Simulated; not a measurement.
# How much light does one layer of HfO₂ absorb?

A sheet of HfO₂, a = 3.251 Å in the plane. Its cell was built from a single layer of TiO₂, with all Ti replaced by Hf. The program computed the response with PBE, for independent particles, on a mesh of 18 × 18 × 1 k-points, with Gaussian lines of 0.17 eV full width. The curve is for a free sheet in a vacuum, with light falling on it at a right angle.

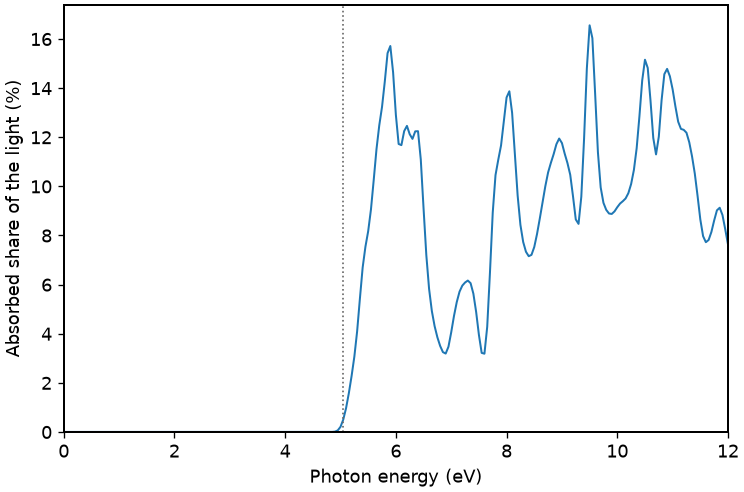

The dotted line marks the smallest vertical gap on the mesh, 5.05 eV. In the range drawn absorption is strongest at 9.5 eV, where the sheet takes up 16.6 % of the light. The first maximum lies at 5.9 eV with 15.8 %.

The attraction between electron and hole, which binds excitons especially strongly in sheets, is left out. Local fields are left out too. PBE as a rule gives too small a gap, which the missing attraction, strong in sheets, offsets in part. Spin–orbit coupling, sizeable for Hf, isn't included. Whether the sheet is stable in this form isn't tested.

The run (SCF and optical response, PBE, HfO2, 3 atoms, k-mesh 9×9×1, cutoff 420 eV, dense mesh 18×18×1) took 12 s on 4 threads of Intel Xeon Platinum 8375C at 2.90GHz (Ice Lake), shared host.
